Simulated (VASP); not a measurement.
# Sb on the Te site in Ge2Sb2Te5, part 6 of 9

Wanted: what Sb on the Te site costs in Ge2Sb2Te5 and how the lattice relaxes round it. The start is a computed cell from the Materials Project.

VASP 6.6.1, plane waves and PAW; the level of theory is named at each step.

So far. Step 6 (Reference Te): The start already met the threshold, so nothing moved, which says little where the restoring forces are soft. Step 6 (Reference Te): Energy at zero smearing: -76.23691 eV.

## Step 7: The defect cell, spin collinear, charge 0

This step: r2SCAN, spin-polarised, with small moments to start from; plane waves and PAW (Sb, Te, Ge) (VASP 6.6.1).

System of this step: Ge8Sb9Te19. The cell holds 36 atoms: 9 Sb, 19 Te and 8 Ge. Its edges and angles: a = 8.553 Å, b = 8.553 Å, c = 17.416 Å, α = 90.0°, β = 90.0°, γ = 120.0°. It derives from Ge2Sb2Te5. Nearest the centre at fractional (0.333, 0.167, 0.407): Sb1 at 0.02 Å, Sb5 at 2.97 Å, Sb2 at 2.97 Å, Sb4 at 2.99 Å, Te13 at 4.07 Å, Te14 at 4.07 Å, Te15 at 4.07 Å, Te10 at 4.28 Å.

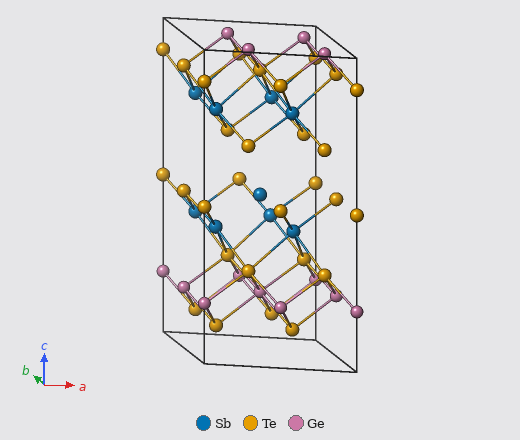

The cell of this step (antimony blue, tellurium orange, germanium pink). Bonds to atoms that aren't drawn are left out. Some periodic images of atoms are drawn too.

Atoms within 3.3 Å of the defect's centre start slightly displaced, with symmetry off, so that a distortion can develop. The atoms relax at the host's fixed cell.

Contents of INCAR:

```
SYSTEM = Ge8Sb9Te19
PREC = Normal
ENCUT = 300
EDIFF = 1E-05
NELM = 120
ISMEAR = 0
SIGMA = 0.05
LREAL = Auto
ALGO = Normal
METAGGA = R2SCAN
LASPH = .TRUE.
NBANDS = 120
ISPIN = 2
MAGMOM = 0.6 0.6 0 0.6 0.6 0 0 0 0 0 0 0 0 0 0 0 0 0 0 0 0 0 0 0 0 0 0 0 0 0 0 0 0 0 0 0
LORBIT = 11
LWAVE = True
LCHARG = .TRUE.
NCORE = 4
IBRION = 2
NSW = 50
ISIF = 2
EDIFFG = -0.03
POTIM = 0.4
MAXMIX = 40
ISYM = 0
```

Contents of POSCAR:

```
Ge8Sb9Te19
1.0
    8.5526839196      0.0000000000      0.0000000000
   -4.2763419598      7.4068415448      0.0000000000
    0.0000000000      0.0000000000     17.4155252126
Sb Te Ge
9 19 8
Direct
    0.3335068200      0.1661316000      0.4081051000
    0.9961001000      0.9952619400      0.3143244700
    0.0000000000      0.5000000000      0.3113282300
    0.5082282400      0.0053478700      0.3124192400
    0.4923761800      0.5002107300      0.3125059500
    0.0000000000      0.0000000000      0.6886717700
    0.0000000000      0.5000000000      0.6886717700
    0.5000000000      0.0000000000      0.6886717700
    0.5000000000      0.5000000000      0.6886717700
    0.3333333300      0.6666666700      0.4070019100
    0.8333333300      0.1666666700      0.4070019100
    0.8333333300      0.6666666700      0.4070019100
    0.1666666700      0.3333333300      0.5929980900
    0.1666666700      0.8333333300      0.5929980900
    0.6666666700      0.3333333300      0.5929980900
    0.6666666700      0.8333333300      0.5929980900
    0.1666666700      0.3333333300      0.1941118300
    0.1666666700      0.8333333300      0.1941118300
    0.6666666700      0.3333333300      0.1941118300
    0.6666666700      0.8333333300      0.1941118300
    0.3333333300      0.1666666700      0.8058881700
    0.3333333300      0.6666666700      0.8058881700
    0.8333333300      0.1666666700      0.8058881700
    0.8333333300      0.6666666700      0.8058881700
    0.0000000000      0.0000000000      0.0000000000
    0.0000000000      0.5000000000      0.0000000000
    0.5000000000      0.0000000000      0.0000000000
    0.5000000000      0.5000000000      0.0000000000
    0.3333333300      0.1666666700      0.0995643200
    0.3333333300      0.6666666700      0.0995643200
    0.8333333300      0.1666666700      0.0995643200
    0.8333333300      0.6666666700      0.0995643200
    0.1666666700      0.3333333300      0.9004356800
    0.1666666700      0.8333333300      0.9004356800
    0.6666666700      0.3333333300      0.9004356800
    0.6666666700      0.8333333300      0.9004356800
```

Contents of KPOINTS:

```
Automatic mesh
0
Gamma
2 2 1
0 0 0
```

Potentials, in the order of the species: Sb, Te and Ge (PBE family, release 64).

On the command line:

```bash
$ mpirun -np 4 vasp_std
```

The log of the run:

```text
[banner, memory and clock lines left out]
running    4 mpi-ranks, on    1 nodes
 distrk:  each k-point on    4 cores,    1 groups
 distr:  one band on    4 cores,    1 groups

 POSCAR found type information on POSCAR SbTeGe
 POSCAR found :  3 types and      36 ions
 [... a notice as in an earlier step ...]

 LDA part: xc-table for (None), standard interpolation
 POSCAR, INCAR and KPOINTS ok, starting setup
 FFT: planning ... GRIDC
 FFT: planning ... GRID_SOFT
 FFT: planning ... GRID
 WAVECAR not read
 entering main loop
       N       E                     dE             d eps       ncg     rms          rms(c)
DAV:   1     0.104056846288E+02    0.10406E+02   -0.50778E+04  1920   0.849E+02
DAV:   2    -0.779436778788E+03   -0.78984E+03   -0.75771E+03  2280   0.168E+02
DAV:   3    -0.853644543086E+03   -0.74208E+02   -0.72253E+02  2304   0.522E+01
DAV:   4    -0.856026695404E+03   -0.23822E+01   -0.23512E+01  2400   0.981E+00
DAV:   5    -0.856126712271E+03   -0.10002E+00   -0.99713E-01  2560   0.186E+00    0.197E+01
DAV:   6    -0.827092205617E+03    0.29035E+02   -0.64376E+00  2368   0.830E+00    0.150E+01
DAV:   7    -0.827828437008E+03   -0.73623E+00   -0.35291E+00  2368   0.593E+00    0.669E+00
DAV:   8    -0.827592764832E+03    0.23567E+00   -0.11504E+00  2424   0.427E+00    0.244E+00
DAV:   9    -0.827605935895E+03   -0.13171E-01   -0.32786E-01  2328   0.144E+00    0.195E+00
DAV:  10    -0.827608898602E+03   -0.29627E-02   -0.41180E-02  2376   0.407E-01    0.196E+00
DAV:  11    -0.827611839325E+03   -0.29407E-02   -0.29341E-03  2520   0.125E-01    0.218E+00
DAV:  12    -0.827618836718E+03   -0.69974E-02   -0.15428E-02  2472   0.335E-01    0.158E+00
DAV:  13    -0.827628525972E+03   -0.96893E-02   -0.29369E-02  2408   0.393E-01    0.231E+00
DAV:  14    -0.827631093437E+03   -0.25675E-02   -0.79831E-03  2232   0.177E-01    0.267E+00
DAV:  15    -0.827630900887E+03    0.19255E-03   -0.18755E-04  2680   0.340E-02    0.269E+00
DAV:  16    -0.827630830533E+03    0.70354E-04   -0.42258E-06  1240   0.556E-03    0.267E+00
DAV:  17    -0.827632237010E+03   -0.14065E-02   -0.17099E-04  2408   0.310E-02    0.289E+00
DAV:  18    -0.827651681199E+03   -0.19444E-01   -0.22805E-02  2448   0.345E-01    0.543E+00
DAV:  19    -0.827654828181E+03   -0.31470E-02   -0.70680E-03  2248   0.156E-01    0.569E+00
DAV:  20    -0.827657308194E+03   -0.24800E-02   -0.54476E-04  2664   0.494E-02    0.599E+00
DAV:  21    -0.827659442290E+03   -0.21341E-02   -0.37004E-04  2416   0.351E-02    0.619E+00
DAV:  22    -0.827656159694E+03    0.32826E-02   -0.35984E-04  2312   0.445E-02    0.594E+00
DAV:  23    -0.827653952611E+03    0.22071E-02   -0.37779E-04  2472   0.364E-02    0.575E+00
DAV:  24    -0.827649428537E+03    0.45241E-02   -0.87345E-04  2360   0.627E-02    0.525E+00
DAV:  25    -0.827640669989E+03    0.87585E-02   -0.45681E-03  2368   0.141E-01    0.420E+00
DAV:  26    -0.827629746543E+03    0.10923E-01   -0.15766E-02  2376   0.258E-01    0.235E+00
DAV:  27    -0.827628045693E+03    0.17009E-02   -0.73463E-03  2464   0.153E-01    0.154E+00
DAV:  28    -0.827627791594E+03    0.25410E-03   -0.34271E-04  2608   0.404E-02    0.140E+00
DAV:  29    -0.827627230150E+03    0.56144E-03   -0.26300E-04  2424   0.328E-02    0.125E+00
DAV:  30    -0.827626947090E+03    0.28306E-03   -0.34103E-04  2528   0.400E-02    0.108E+00
DAV:  31    -0.827626525965E+03    0.42113E-03   -0.55554E-04  2376   0.490E-02    0.763E-01
DAV:  32    -0.827626295069E+03    0.23090E-03   -0.52978E-04  2448   0.444E-02    0.483E-01
DAV:  33    -0.827626226993E+03    0.68076E-04   -0.24152E-04  2560   0.306E-02    0.261E-01
DAV:  34    -0.827626214769E+03    0.12224E-04   -0.13081E-04  2440   0.237E-02    0.933E-02
DAV:  35    -0.827626223952E+03   -0.91827E-05   -0.32716E-05  1432   0.123E-02
   1 F= -.82762622E+03 E0= -.82761875E+03  d E =-.827626E+03  mag=     0.3607
 curvature:   0.00 expect dE= 0.000E+00 dE for cont linesearch  0.000E+00
 trial: gam= 0.00000 g(F)=  0.856E-01 g(S)=  0.000E+00 ort = 0.000E+00 (trialstep = 0.100E+01)
 search vector abs. value=  0.856E-01
 bond charge predicted
       N       E                     dE             d eps       ncg     rms          rms(c)
DAV:   1    -0.827688044985E+03   -0.61830E-01   -0.12016E+00  2000   0.232E+00    0.603E-01
DAV:   2    -0.827702372762E+03   -0.14328E-01   -0.99582E-02  2320   0.685E-01    0.155E+00
DAV:   3    -0.827700119197E+03    0.22536E-02   -0.43081E-02  2344   0.516E-01    0.177E+00
DAV:   4    -0.827700272318E+03   -0.15312E-03   -0.80494E-03  2112   0.193E-01    0.957E-01
DAV:   5    -0.827699583757E+03    0.68856E-03   -0.11438E-03  2368   0.741E-02    0.591E-01
DAV:   6    -0.827700075807E+03   -0.49205E-03   -0.63296E-04  2336   0.624E-02    0.786E-01
DAV:   7    -0.827699340029E+03    0.73578E-03   -0.17330E-03  2368   0.985E-02    0.125E-01
DAV:   8    -0.827699397233E+03   -0.57204E-04   -0.12324E-03  2424   0.623E-02    0.160E-01
DAV:   9    -0.827699394016E+03    0.32179E-05   -0.18546E-04  2272   0.321E-02    0.110E-01
DAV:  10    -0.827699395162E+03   -0.11461E-05   -0.27191E-05  1328   0.106E-02
   2 F= -.82769940E+03 E0= -.82769096E+03  d E =-.731712E-01  mag=     0.2823
[... from here on, the cycles between the ionic steps are left out ...]
   3 F= -.82778388E+03 E0= -.82777416E+03  d E =-.157658E+00  mag=     0.0340
   4 F= -.82778502E+03 E0= -.82777524E+03  d E =-.158798E+00  mag=    -0.0090
   5 F= -.82781475E+03 E0= -.82780490E+03  d E =-.297322E-01  mag=     0.0197
   6 F= -.82783970E+03 E0= -.82782972E+03  d E =-.546777E-01  mag=    -0.0027
   7 F= -.82785200E+03 E0= -.82784209E+03  d E =-.122982E-01  mag=     0.0019
   8 F= -.82786226E+03 E0= -.82785247E+03  d E =-.225586E-01  mag=     0.0266
   9 F= -.82787039E+03 E0= -.82786060E+03  d E =-.813128E-02  mag=     0.0081
  10 F= -.82788759E+03 E0= -.82787783E+03  d E =-.253291E-01  mag=    -0.0151
  11 F= -.82787527E+03 E0= -.82786553E+03  d E =-.130117E-01  mag=    -0.0313
  12 F= -.82789111E+03 E0= -.82788135E+03  d E =-.288479E-01  mag=    -0.0019
  13 F= -.82790902E+03 E0= -.82789925E+03  d E =-.179152E-01  mag=    -0.0062
  14 F= -.82792811E+03 E0= -.82791825E+03  d E =-.369994E-01  mag=    -0.0071
  15 F= -.82794590E+03 E0= -.82793597E+03  d E =-.177966E-01  mag=    -0.0155
  16 F= -.82795073E+03 E0= -.82794075E+03  d E =-.226205E-01  mag=    -0.0336
  17 F= -.82796715E+03 E0= -.82795726E+03  d E =-.164207E-01  mag=    -0.0170
  18 F= -.82797692E+03 E0= -.82796713E+03  d E =-.261940E-01  mag=     0.0063
  19 F= -.82799087E+03 E0= -.82798112E+03  d E =-.139498E-01  mag=     0.0369
  20 F= -.82799820E+03 E0= -.82798850E+03  d E =-.212775E-01  mag=     0.0383
  21 F= -.82800448E+03 E0= -.82799476E+03  d E =-.628131E-02  mag=     0.0181
  22 F= -.82800450E+03 E0= -.82799477E+03  d E =-.629851E-02  mag=     0.0176
 curvature:  -3.95 expect dE=-0.576E-02 dE for cont linesearch -0.315E-05
 trial: gam=-0.01493 g(F)=  0.146E-02 g(S)=  0.000E+00 ort = 0.116E-03 (trialstep = 0.264E+01)
 search vector abs. value=  0.146E-02
 bond charge predicted
       N       E                     dE             d eps       ncg     rms          rms(c)
DAV:   1    -0.828005511853E+03   -0.10168E-02   -0.15378E-01  2016   0.830E-01    0.239E-01
DAV:   2    -0.828006869026E+03   -0.13572E-02   -0.10924E-02  2352   0.223E-01    0.120E-01
DAV:   3    -0.828006942818E+03   -0.73792E-04   -0.82080E-04  2280   0.593E-02    0.477E-02
DAV:   4    -0.828006946065E+03   -0.32468E-05   -0.34757E-05  1808   0.140E-02
  23 F= -.82800695E+03 E0= -.82799721E+03  d E =-.244993E-02  mag=     0.0140
 trial-energy change:   -0.002450  1 .order   -0.002491   -0.003848   -0.001134
 step:   3.9188(harm=  3.7474)  dis= 0.00818  next Energy=  -828.007215 (dE=-0.272E-02)
 reached required accuracy - stopping structural energy minimisation
 writing wavefunctions
```

Wall time 29 min (4 MPI ranks of AMD EPYC 9R45, shared host); peak memory 0.99 GiB; 1.9 h of CPU time.

Parts of OUTCAR (step 7):

```text
   k-points           NKPTS =      4   k-points in BZ     NKDIM =      4   number of bands    NBANDS=    120

   NELECT =     191.0000    total number of electrons

 E-fermi :   5.4561

 spin component 1
 k-point     1 :       0.0000    0.0000    0.0000
  band No.  band energies     occupation
    ...
     91       4.8353      1.00000
     92       4.9511      1.00000
     93       5.0303      1.00000
     94       5.0335      1.00000
     95       5.0889      1.00000
     96       5.8207      0.00000
     97       6.3644      0.00000
     98       6.3659      0.00000
     99       6.4444      0.00000
    100       6.5428      0.00000
    ...

 k-point     2 :       0.5000    0.0000    0.0000
  band No.  band energies     occupation
    ...
     92       5.1058      1.00000
     93       5.1331      1.00000
     94       5.2064      1.00000
     95       5.3487      0.99881
     96       5.4413      0.66250
     97       6.6578      0.00000
     98       6.7469      0.00000
     99       6.8331      0.00000
    100       6.8761      0.00000
    101       6.8904      0.00000
    ...

  Total       -0.9983088     -1.0481537      0.9777957      0.0265779      0.0284028     -0.0291141
  in kB       -1.4497844     -1.5221711      1.4199944      0.0385975      0.0412477     -0.0422807
  external PRESSURE =      -0.5173204 kB  Pullay stress =       0.0000000 kB

 POSITION                                       TOTAL-FORCE (eV/Angst)
 -----------------------------------------------------------------------------------
      2.13852      1.23397      7.29971         0.001942      0.005076      0.028076
      0.04441      0.02806      5.64077         0.010970     -0.005157     -0.002827
      6.41459      3.70223      5.30765         0.003637      0.006125      0.014819
      4.23070      0.02630      5.63591        -0.009324      0.002081      0.020239
      2.13874      3.65321      5.64185        -0.004677     -0.012702     -0.001384
     -4.27581      7.40646     12.02581        -0.002438     -0.004028     -0.002163
      6.41410      3.70328     11.72917        -0.000952     -0.002088     -0.024432
      4.27573      0.00158     12.03345         0.003466     -0.006263      0.004049
      2.13685      3.70177     12.03199         0.003838      0.003567      0.006160
     -0.02049      4.92856      7.15542        -0.004770     -0.004719     -0.001297
      6.41260      1.25783      7.15568         0.001221      0.010292     -0.003259
      4.30109      4.92519      7.15252        -0.006942     -0.001819      0.013956
      0.03568      2.44674     10.23540        -0.003307      0.001525     -0.015611
     -2.13641      6.21609     10.23683         0.006269     -0.003755     -0.019038
      4.23885      2.44781     10.23653        -0.004012      0.001991     -0.010394
      2.13836      6.17220     10.29887        -0.001946     -0.000075     -0.005346
     -0.01743      2.47784      3.38931         0.003195     -0.000866      0.011166
     -2.14066      6.15438      3.39090        -0.006698      0.004213      0.001169
      4.29272      2.47892      3.39109         0.000028     -0.003897      0.001303
      2.13483      6.16953      3.31056         0.005629      0.003321      0.010200
      2.13998      1.23470     13.96115        -0.000120     -0.000224     -0.004584
     -0.00326      4.93639     13.95097         0.001118     -0.002936     -0.006564
      6.41452      1.23855     13.95138         0.001600     -0.002913     -0.008327
      4.27519      4.93966     13.95144        -0.000263      0.004272     -0.011888
[...]
-----------------------------------------------------------------------------------
    total drift:                                0.011500      0.023020      0.054221

  FREE ENERGIE OF THE ION-ELECTRON SYSTEM (eV)
  ---------------------------------------------------
  free  energy   TOTEN  =      -828.0069460647 eV

  energy  without entropy=     -827.9874706890  energy(sigma->0) =     -827.99720838

 magnetization (x)
# of ion       s       p       d       tot
------------------------------------------
    1        0.000   0.000   0.000   0.000
    2        0.000  -0.000   0.000   0.000
    3       -0.000  -0.000   0.000  -0.000
    4        0.000  -0.000   0.000  -0.000
    5        0.000  -0.000   0.000  -0.000
    6        0.000  -0.000   0.000   0.000
    7       -0.000   0.000   0.000   0.000
    8        0.000  -0.000   0.000   0.000
    9        0.000  -0.000   0.000   0.000
   10        0.000   0.000   0.000   0.000
   11        0.000   0.000   0.000   0.000
   12        0.000   0.000   0.000   0.000
   13        0.000   0.000   0.000   0.000
   14        0.000   0.000   0.000   0.000
   15        0.000   0.000   0.000   0.000
   16        0.000   0.000   0.000   0.000
   17        0.000   0.000   0.000   0.000
   18        0.000   0.000   0.000   0.000
   19        0.000   0.000   0.000   0.000
   20       -0.000   0.000   0.000   0.000
   21        0.000   0.000   0.000   0.000
   22        0.000   0.000   0.000   0.000
   23        0.000   0.000   0.000   0.000
[...]
--------------------------------------------------
tot          0.001   0.003   0.000   0.004

[... 4 parts as in an earlier step ...]

[... 11 further parts left out ...]
```

The steps of the relaxation (22 of 23):

| step | energy less that of the first step (eV) | largest force (eV/Å) |
| --- | --- | --- |
| 1 | 0.0000 | 0.6506 |
| 2 | -0.0732 | 0.4813 |
| 3 | -0.1577 | 0.3655 |
| 4 | -0.1588 | 0.4230 |
| 5 | -0.1885 | 0.2836 |
| 6 | -0.2135 | 0.2111 |
| 7 | -0.2258 | 0.1406 |
| 8 | -0.2360 | 0.1775 |
| 9 | -0.2442 | 0.1693 |
| 10 | -0.2614 | 0.2103 |
| 11 | -0.2490 | 0.2858 |
| 13 | -0.2828 | 0.1927 |
| 14 | -0.3019 | 0.2718 |
| 15 | -0.3197 | 0.1884 |
| 16 | -0.3245 | 0.1652 |
| 17 | -0.3409 | 0.1256 |
| 18 | -0.3507 | 0.1454 |
| 19 | -0.3646 | 0.1079 |
| 20 | -0.3720 | 0.1906 |
| 21 | -0.3783 | 0.0642 |
| 22 | -0.3783 | 0.0627 |
| 23 | -0.3807 | 0.0286 |

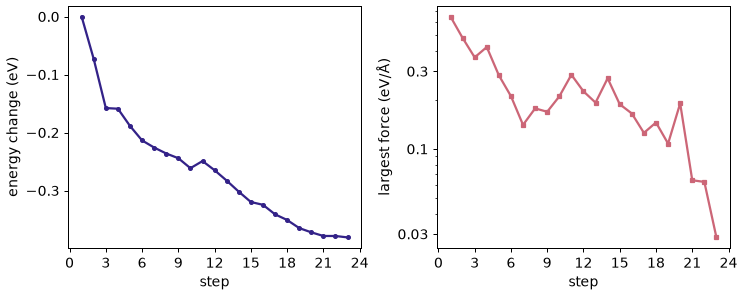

Energy and largest force along the relaxation.

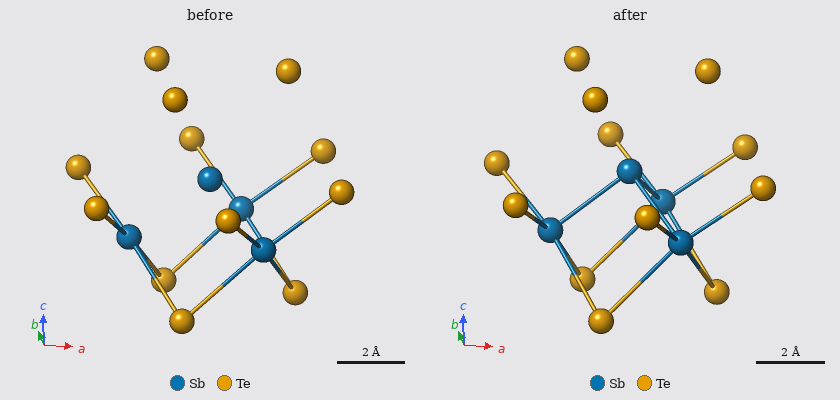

Before and after: the atoms that start within 5 Å of the centre. Ge36, which moves most, is ringed if it is among them. Bonds to atoms that aren't drawn are left out.

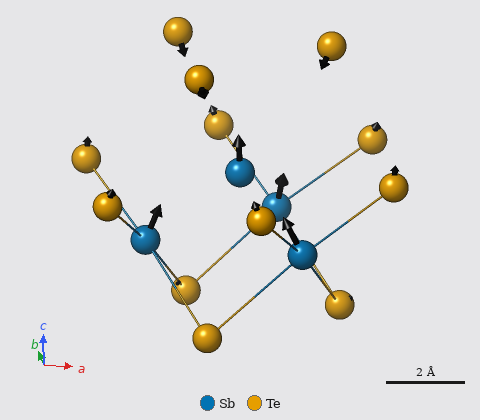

Displacements in the relaxation near the centre, exaggerated; the longest in the cell stands for 0.35 Å. Bonds to atoms that aren't drawn are left out.

The atoms that moved most (Å):

| atom | dx | dy | dz | length |
| --- | --- | --- | --- | --- |
| Ge36 | -0.001 | 0.000 | -0.351 | 0.351 |
| Ge29 | -0.001 | 0.000 | -0.299 | 0.299 |
| Sb7 | 0.000 | 0.000 | -0.264 | 0.264 |
| Sb5 | 0.067 | -0.052 | 0.199 | 0.217 |
| Sb4 | -0.093 | -0.013 | 0.195 | 0.216 |
| Sb1 | -0.003 | 0.003 | 0.192 | 0.192 |
| Sb2 | 0.058 | 0.063 | 0.167 | 0.187 |
| Ge31 | -0.002 | -0.005 | 0.177 | 0.177 |

The relaxed structure:

```xyz
36
Lattice="8.5527 0.0000 0.0000 -4.2763 7.4068 0.0000 0.0000 0.0000 17.4155" Properties=species:S:1:pos:R:3 pbc="T T T"
Sb    2.1385    1.2340    7.2997
Sb    4.3208    7.4349    5.6408
Sb   -2.1381    3.7022    5.3076
Sb    4.2307    0.0263    5.6359
Sb    2.1387    3.6532    5.6418
Sb    0.0005   -0.0004   12.0258
Sb   -2.1386    3.7033   11.7292
Sb    4.2757    0.0016   12.0334
Sb    2.1369    3.7018   12.0320
Te   -0.0205    4.9286    7.1554
Te    6.4126    1.2578    7.1557
Te    4.3011    4.9252    7.1525
Te    0.0357    2.4467   10.2354
Te   -2.1364    6.2161   10.2368
Te    4.2388    2.4478   10.2365
Te    2.1384    6.1722   10.2989
Te   -0.0174    2.4778    3.3893
Te   -2.1407    6.1544    3.3909
Te    4.2927    2.4789    3.3911
Te    2.1348    6.1695    3.3106
Te    2.1400    1.2347   13.9612
Te   -0.0033    4.9364   13.9510
Te    6.4145    1.2386   13.9514
Te    4.2752    4.9397   13.9514
Te    0.0377    0.0198   -0.0546
Te   -2.1385    3.7033   -0.1060
Te    4.2389    0.0234   -0.0531
Te    2.1361    3.6628   -0.0521
Ge    2.1375    1.2341    1.4350
Ge   -0.0024    4.9390    1.9104
Ge    6.4122    1.2294    1.9105
Ge    4.2709    4.9364    1.9057
Ge    0.0045    2.4644   15.8054
Ge   -2.1398    6.1785   15.8062
Ge    4.2689    2.4669   15.8073
Ge    2.1368    6.1722   15.3303
```

This step gave:

```
electronic cycles                                 : 156
electrons                                         : 191
free energy (TOTEN)                               : -828.0069 eV
energy at zero smearing                           : -827.9972 eV
Fermi energy                                      : 5.456 eV
moment of the cell, from the last line of the log : 0.01 μB
```

The spin moment in the PAW sphere vanishes on all atoms.

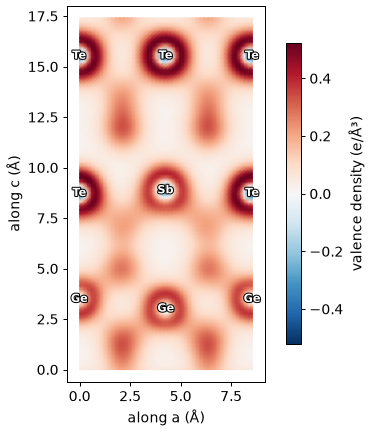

Valence density in the ac plane at fractional y = 0.167, through the centre, with atoms of Sb and Te and Ge within 0.45 Å of it. It is the smooth field of the valence electrons, not physical close to the nuclei.

The run ended after 23 ionic steps, 0.381 eV below its first step, once the forces on the free atoms met EDIFFG = -0.03.

The 3 first neighbours (Sb) lie 2.98 Å from the site in the perfect crystal and 2.93 Å on average after the relaxation (-1.6 %).

Levels at the Fermi energy are partly filled: the carrier is shared among close levels or spread over a band.

(Continued in part 7 of 9.)

[Lines on the potential files, build, host, timing and source positions are cut from VASP's logs without a mark.]

[Logs are printed without paths, hosts, clocks, repeated set-up lines and the standing remarks that a program may print on its own settings, such as how far it seeks lower states.]

[Hosts, paths, dates, database ids (printed as entryN), source tags and the programs' standing remarks are cut or masked in the printed files.]

[Runs that stopped without an error message from VASP are left out.]

[In band tables of VASP the shares of atoms and orbitals are scaled to a sum of 1 inside the atoms' spheres.]
